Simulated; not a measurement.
# Single-point calculation of Ge₂Sb₂Te₅

Ge₂Sb₂Te₅ (P-3m1, 9 atoms in the cell), computed with DFT, PBE, dispersion d3bjatm, plane waves, PAW, no spin polarisation.

The structure derives from a Materials Project entry. Figures and captions count atoms from 1; the log counts them from 0 in places.

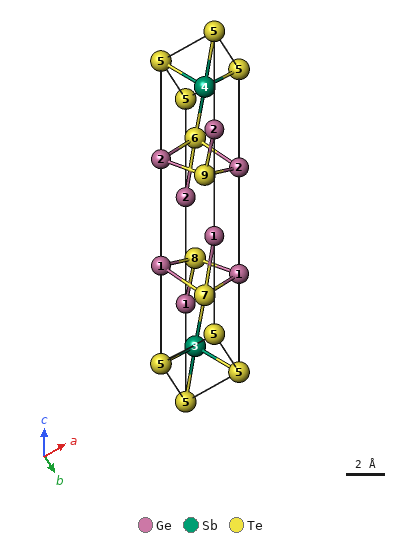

*The structure as given in the input (ball-and-stick view of the cell of the calculation, seen at an oblique angle; atoms are numbered from 1 in the order of the input).*

Near neighbours in the crystal (not all of them lie inside the picture): Ge has 6 Te at 2.84 to 3.34 Å; Sb has 6 Te at 3.02 to 3.19 Å; Te has 6 Sb at 3.19 Å; Te has 3 Ge at 3.34 Å and 3 Sb at 3.02 Å; Te has 3 Ge at 2.84 Å.

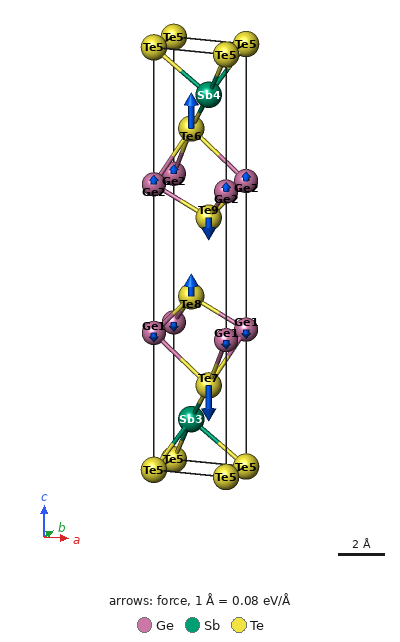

*Forces on the atoms as blue arrows (ball-and-stick view of the cell of the calculation, seen slightly off an axis; atoms are numbered from 1 in the order of the input); the smallest are left out.*

The largest act on Te6, Te7 (0.13 eV/Å); Te8, Te9 (0.08 eV/Å). The geometry is not a stationary point of this energy.

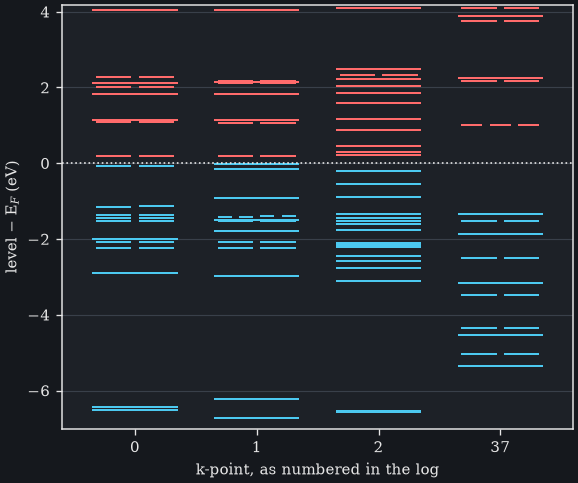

*Kohn–Sham levels near the Fermi level (dotted) at the few k-points that the log prints; levels within 0.02 eV of each other stand side by side.*

The system is metallic on the full mesh.

These pictures come from the run below.

## Input
```yaml
crystal:
  lattice:
    - [4.2577274439, 0.0, 0.0]
    - [-2.128863722, 3.6873001288, 0.0]
    - [0.0, 0.0, 18.6610736012]
  atoms:
    - { symbol: Ge, position: [0.0, 0.0, 0.3240791748] }
    - { symbol: Ge, position: [0.0, 0.0, 0.6759208252] }
    - { symbol: Sb, position: [0.3333333333, 0.6666666667, 0.1090719594] }
    - { symbol: Sb, position: [0.6666666667, 0.3333333333, 0.8909280406] }
    - { symbol: Te, position: [0.0, 0.0, 0.0] }
    - { symbol: Te, position: [0.3333333333, 0.6666666667, 0.7970847921] }
    - { symbol: Te, position: [0.6666666667, 0.3333333333, 0.2029152079] }
    - { symbol: Te, position: [0.3333333333, 0.6666666667, 0.3999993632] }
    - { symbol: Te, position: [0.6666666667, 0.3333333333, 0.6000006368] }
basis:
  ecutwfc: 420
kpoints:
  mp_grid: { grid: [12, 12, 2] }
hamiltonian:
  xc: pbe
  dispersion: d3bjatm
scf:
  occupations: { method: gaussian, width: 0.1 }
output:
  forces: true
  eigenvalues: true
  stress: true
```

Command:
```bash
dft run input.yaml --threads 2 --pin off --max-ram 5120MiB --backend cpu --events-out ev --progress --plain --runs-dir out
```

## Log
```
Engine: dft, x86_64-unknown-linux-gnu
Pseudopotentials: kind: paw
Pseudopotential: Ge, paw, valence charge 14, recommended cutoff 420 eV (normal), Ge.paw
Pseudopotential: Sb, paw, valence charge 15, recommended cutoff 420 eV (normal), Sb.paw
Pseudopotential: Te, paw, valence charge 16, recommended cutoff 420 eV (normal), Te.paw
Functional definition: PBE
  parameter kappa = 0.804
  parameter beta = 0.06672455060314922
  exchange = pbe_x(kappa = kappa, mu = beta*pi^2/3)
  correlation = pbe_c(beta = beta)
Crystal: 9 atoms, lattice volume = 292.970 Å³
Basis set: ecut = 420 eV, 5697 PW (Γ), exchange–correlation on 60×60×250 points (8 copies of the dense FFT grid, shifted against one another)
Bands: 83, of which v1, the nominal top of the filled ones, is band 69 counted from 1 (68 counted from 0)
Symmetry: 12 space group operations
Space group: P-3m1 (ITA 164), of the structure as read, at distance tolerance 6.6e-5 Å
k-points: 38 of 288
Non-local potential: Ge, projectors of the file, l = 0: 2, l = 1: 2, l = 2: 3, l = 3: 1
Non-local potential: Sb, projectors of the file, l = 0: 2, l = 1: 2, l = 2: 2, l = 3: 2
Non-local potential: Te, projectors of the file, l = 0: 2, l = 1: 2, l = 2: 2, l = 3: 2
PAW form: soft (Blöchl's): semilocal exchange-correlation on the pseudo side does not see the compensation charge
PAW one-centre angular grid: Ge, 590 points (default); XC on 64 Gauss nodes
PAW one-centre angular grid: Sb, 590 points (default); XC on 64 Gauss nodes
PAW one-centre angular grid: Te, 590 points (default); XC on 64 Gauss nodes
Initial density: superposition of atomic densities (neutral atoms: chi_scale 0, normalization atom), corrected by the library's trained network
Initial wavefunctions: pseudopotential atomic-orbital guess
Functional: x = pbe(κ = 0.804, μ = 0.2195149727645171), c = pbe(β = 0.06672455060314922)
SCF iter   1: F=—  HF=-56463.023674 eV  |F-HF|=—  |Δ(HF+E_count)|=         —  Δρ=2.29e-3  dr2=1.74e-1  ethr=1.77e-3  ⟨swp⟩=7.8  Hψ=12760  notcnv=0
preconditioner: auto → LDOS  [metal: Δε(μ)=0.098 eV  Ē_g=8.117 eV  σ=0.100 eV  W_gap=0.47  n_scr=80 (ndim 8)  ℏωp=15.0 eV  f_vac=0.057  D(μ)=0.28/eV (n_scr^D=2)  β→1.0]
SCF iter   2: F=—  HF=-56463.390623 eV  |F-HF|=—  |Δ(HF+E_count)|=   3.67e-1  Δρ=8.71e-3  dr2=8.26e0  ethr=1.26e-4  ⟨swp⟩=2.8  Hψ=6488  notcnv=0  defer=266
SCF iter   3: F=—  HF=-56463.010286 eV  |F-HF|=—  |Δ(HF+E_count)|=   3.80e-1  Δρ=1.55e-3  dr2=8.78e-2  ethr=1.26e-4  ⟨swp⟩=2.6  Hψ=4664  notcnv=0  defer=221
SCF iter   4: F=—  HF=-56463.003798 eV  |F-HF|=—  |Δ(HF+E_count)|=   6.49e-3  Δρ=4.28e-4  dr2=1.98e-3  ethr=6.36e-5  ⟨swp⟩=1.2  Hψ=3618  notcnv=0  defer=8
SCF iter   5: F=—  HF=-56463.003541 eV  |F-HF|=—  |Δ(HF+E_count)|=   2.57e-4  Δρ=1.42e-4  dr2=5.70e-4  ethr=1.44e-6  ⟨swp⟩=2.1  Hψ=4517  notcnv=0  defer=8
SCF iter   6: F=—  HF=-56463.003551 eV  |F-HF|=—  |Δ(HF+E_count)|=   1.01e-5  Δρ=1.07e-4  dr2=4.08e-4  ethr=4.13e-7  ⟨swp⟩=2.0  Hψ=3436  notcnv=0  defer=8
SCF iter   7: F=—  HF=-56463.003507 eV  |F-HF|=—  |Δ(HF+E_count)|=   4.45e-5  Δρ=2.64e-5  dr2=1.19e-5  ethr=2.95e-7  ⟨swp⟩=2.0  Hψ=3277  notcnv=0  defer=8
SCF iter   8: F=—  HF=-56463.003265 eV  |F-HF|=—  |Δ(HF+E_count)|=   2.42e-4  Δρ=9.12e-6  dr2=6.00e-7  ethr=8.62e-9  ⟨swp⟩=1.9  Hψ=3256  notcnv=0  defer=2
SCF iter   9: F=-56463.003265 eV  HF=-56463.003265 eV  |F-HF|=1.01e-8  |Δ(HF+E_count)|=   8.42e-8  Δρ=2.69e-6  dr2=3.13e-8  ethr=7.25e-11  ⟨swp⟩=11.5  Hψ=16048  notcnv=0
WARN: dispersion: an atom stands within reach of a switch of its C6 between two reference coordination numbers of its element: through that C6 alone, e_disp changes by 0.025 eV or more while the distances to its neighbours run over a stretch of 0.05 Å that contains this geometry (sites counted from 0 in the run's list of atoms or, in a supercell that it derives, in that cell's: here a list of 9) — site 0 (Ge): coordination number 3.204 (about 2.93 to 3.47 with every neighbour 0.05 Å farther or nearer), switch near 3.408 between the references 2.919 (weight 0.83) and 3.897 (weight 0.17), e_disp changing by some 0.03 eV; site 1 (Ge): coordination number 3.204 (about 2.93 to 3.47 with every neighbour 0.05 Å farther or nearer), switch near 3.408 between the references 2.919 (weight 0.83) and 3.897 (weight 0.17), e_disp changing by some 0.03 eV; some 0.06 eV in sum. This is how the published method behaves, and the energy and the forces stay consistent. Where you compare this geometry's total energy with another's, compare their components.e_disp too, and, where the geometries are yours to choose, keep both on one side of the switch, which a site's coordination number tells: a relaxation that ends in reach of it can search the other side under relax.adjacent_minimum: search, except where no move that the cell, the constraints and the symmetry allow carries the atom there
SCF 1 converged in 9 iterations: F = -56463.003265 eV  dr2 = 3.13e-8
  greatest PAW one-centre occupation: 0.998 electrons in one spin orbital (limit 2), on the Ge atom at site 1 (counted from 0), in its partial waves of l = 2
SCF converged after 9 iterations
Free energy (F): -56463.003265 eV
Harris-Foulkes:  -56463.003265 eV  (|F-HF|=1.01e-8)
Internal energy: -56463.000336 eV  (E = F + TS)
E sigma→0 (E₀):  -56463.001800 eV
Entropy (-TS):   -0.002929 eV (-0.325 meV/atom)
Fermi energy:    8.344563 eV
--- Per-component energies (eV) ---
  E_band       = -2065.484661
  E_kinetic    = 1529.426107
  E_local      = -16199.593405  (includes V_loc(G=0)·N_el)
  E_nonlocal   = -0.614489
  E_hartree    = 8467.567420
  E_xc         = -1046.269839
  E_vxc        = -837.372375  (∫ρ·V_xc dr)
  E_paw        = -36490.005092  (= ΣΔE_a)
  E_vpaw       = -3492.464733  (= ΣTr[D̂ρ^β])
  E_aug_tail   = -0.000388  (compensation charges beyond the density's cutoff)
  E_ewald      = -12720.062150
  E_disp       = -3.448500  (pairwise vdW)
  E_smearing   = -0.002929  (= −TS)
  E_closure    = -0.000000  (closes the sum)
  Σ components = -56463.003265   (vs F -56463.003265, Δ=0.00e0)
--- Forces (eV/Å), atoms counted from 1 ---
  atom   1  Ge     0.00000000     0.00000000    -0.03379752
  atom   2  Ge    -0.00000000    -0.00000000     0.03379752
  atom   3  Sb     0.00000000    -0.00000000    -0.00807136
  atom   4  Sb    -0.00000000     0.00000000     0.00807136
  atom   5  Te    -0.00000000    -0.00000000     0.00000000
  atom   6  Te     0.00000000    -0.00000000     0.12850229
  atom   7  Te    -0.00000000     0.00000000    -0.12850229
  atom   8  Te     0.00000000    -0.00000000     0.08147408
  atom   9  Te     0.00000000     0.00000000    -0.08147408
  max |Σ_I F_I| component: 2.78e-17 eV/Å
--- Stress (GPa, compression-positive) ---
       -1.606026       0.000000       0.000000
        0.000000      -1.606026      -0.000000
        0.000000      -0.000000      -1.604577
  P = ⅓ Tr σ = -1.6055 GPa (-16.055 kbar)
--- Band table (eV; the first three rows and the last of 38) ---
  k-point 0: bands = ["-29.0304", "-29.0304", "-29.0304", "-29.0304", "-29.0299", "-29.0299", "-29.0287", "-29.0287", "-29.0287", "-29.0287", "-28.7921", "-28.7801", "-28.7801", "-28.7420", "-28.7420", "-28.4732", "-28.4732", "-28.4732", "-28.4732", "-28.4304", "-28.4304", "-28.4302", "-28.4302", "-28.4159", "-28.4157", "-21.5520", "-21.5516", "-21.5510", "-21.5510", "-21.5507", "-21.5507", "-21.5481", "-21.5481", "-21.5480", "-21.5480", "-16.4793", "-16.4793", "-16.4793", "-16.4793", "-16.4667", "-16.4667", "-16.4667", "-16.4667", "-16.4618", "-16.4618", "-5.0422", "-4.6595", "-3.9611", "-3.6816", "-3.3973", "-0.8885", "0.3450", "1.8392", "1.9147", "5.4506", "6.1153", "6.1153", "6.2612", "6.2612", "6.3425", "6.8185", "6.8185", "6.8914", "6.8914", "6.9801", "6.9801", "7.1991", "7.2133", "8.2650", "8.2795", "8.5346", "8.5346", "9.4214", "9.4214", "9.4937", "10.1749", "10.3591", "10.3591", "10.4735", "10.6106", "10.6106", "12.3828", "13.5184"]
  k-point 1: bands = ["-29.0304", "-29.0304", "-29.0304", "-29.0304", "-29.0299", "-29.0299", "-29.0287", "-29.0287", "-29.0287", "-29.0287", "-28.7921", "-28.7801", "-28.7801", "-28.7420", "-28.7420", "-28.4732", "-28.4732", "-28.4732", "-28.4732", "-28.4304", "-28.4304", "-28.4302", "-28.4302", "-28.4159", "-28.4157", "-21.5520", "-21.5516", "-21.5510", "-21.5510", "-21.5507", "-21.5507", "-21.5481", "-21.5481", "-21.5480", "-21.5480", "-16.4793", "-16.4793", "-16.4793", "-16.4793", "-16.4667", "-16.4667", "-16.4667", "-16.4667", "-16.4618", "-16.4618", "-5.0413", "-4.6641", "-3.8954", "-3.7811", "-3.3564", "-0.9071", "0.3984", "1.6059", "2.1218", "5.3785", "6.1153", "6.1153", "6.2612", "6.2612", "6.5557", "6.8071", "6.8071", "6.8562", "6.9357", "6.9357", "6.9463", "6.9463", "7.4171", "8.2041", "8.3265", "8.5404", "8.5404", "9.4035", "9.4035", "9.4966", "10.1647", "10.4577", "10.4577", "10.4815", "10.5229", "10.5229", "12.3948", "13.3295"]
  k-point 2: bands = ["-29.0305", "-29.0305", "-29.0304", "-29.0304", "-29.0299", "-29.0299", "-29.0287", "-29.0287", "-29.0286", "-29.0286", "-28.7920", "-28.7801", "-28.7801", "-28.7420", "-28.7419", "-28.4732", "-28.4732", "-28.4731", "-28.4731", "-28.4304", "-28.4304", "-28.4302", "-28.4302", "-28.4159", "-28.4157", "-21.5518", "-21.5515", "-21.5511", "-21.5507", "-21.5507", "-21.5504", "-21.5484", "-21.5482", "-21.5482", "-21.5480", "-16.4794", "-16.4794", "-16.4791", "-16.4791", "-16.4668", "-16.4668", "-16.4667", "-16.4667", "-16.4617", "-16.4617", "-4.9795", "-4.6005", "-3.9062", "-3.6280", "-3.3576", "-0.8748", "0.3172", "1.7735", "1.8109", "5.2238", "5.5914", "5.7704", "5.8899", "6.1367", "6.1988", "6.2410", "6.5785", "6.7325", "6.8227", "6.9003", "6.9951", "7.4523", "7.7897", "8.1383", "8.5536", "8.6493", "8.8035", "9.2265", "9.5195", "9.9240", "10.1969", "10.3829", "10.5617", "10.6806", "10.6859", "10.8365", "12.4501", "13.0140"]
  k-point 37: bands = ["-29.0305", "-29.0305", "-29.0305", "-29.0305", "-29.0289", "-29.0289", "-29.0279", "-29.0279", "-29.0279", "-29.0279", "-28.7911", "-28.7805", "-28.7805", "-28.7409", "-28.7409", "-28.4723", "-28.4723", "-28.4720", "-28.4720", "-28.4309", "-28.4307", "-28.4307", "-28.4305", "-28.4148", "-28.4148", "-21.5512", "-21.5512", "-21.5507", "-21.5497", "-21.5490", "-21.5490", "-21.5482", "-21.5482", "-21.5480", "-21.5479", "-16.4802", "-16.4802", "-16.4777", "-16.4777", "-16.4677", "-16.4677", "-16.4677", "-16.4677", "-16.4601", "-16.4601", "-3.0497", "-3.0497", "-2.8700", "-2.4232", "-2.4232", "-1.5318", "-1.5318", "-0.0385", "-0.0235", "2.9928", "3.3112", "3.3112", "3.8172", "4.0014", "4.0014", "4.8662", "4.8662", "5.1822", "5.8529", "5.8529", "6.4636", "6.8297", "6.8297", "7.0130", "9.3413", "9.3439", "9.3439", "10.5051", "10.5051", "10.5835", "12.1000", "12.1000", "12.2390", "12.4362", "12.4362", "12.5356", "13.8502", "13.8502"]
```

## Results in brief

| quantity | value |
| --- | --- |
| outcome | converged |
| space group (tolerance 0.01 Å) | P-3m1 (164) |
| electrons treated | 138 |
| free energy | −56463.0033 eV |
| Fermi energy | 8.345 eV |
| gap on the k-point mesh | none (metallic) |
| pressure | −1.61 GPa |
| largest force (length of the vector) | 0.129 eV/Å |
| hardware | 2 threads of Intel Xeon @ 2.90GHz (Ice Lake), 192 GiB of memory available, shared host |
| wall time | 23 s (CPU time 44 s) |
| peak memory | 1.1 GiB |

## Remarks

Settings chosen away from the usual ones: hamiltonian.dispersion set to d3bjatm.
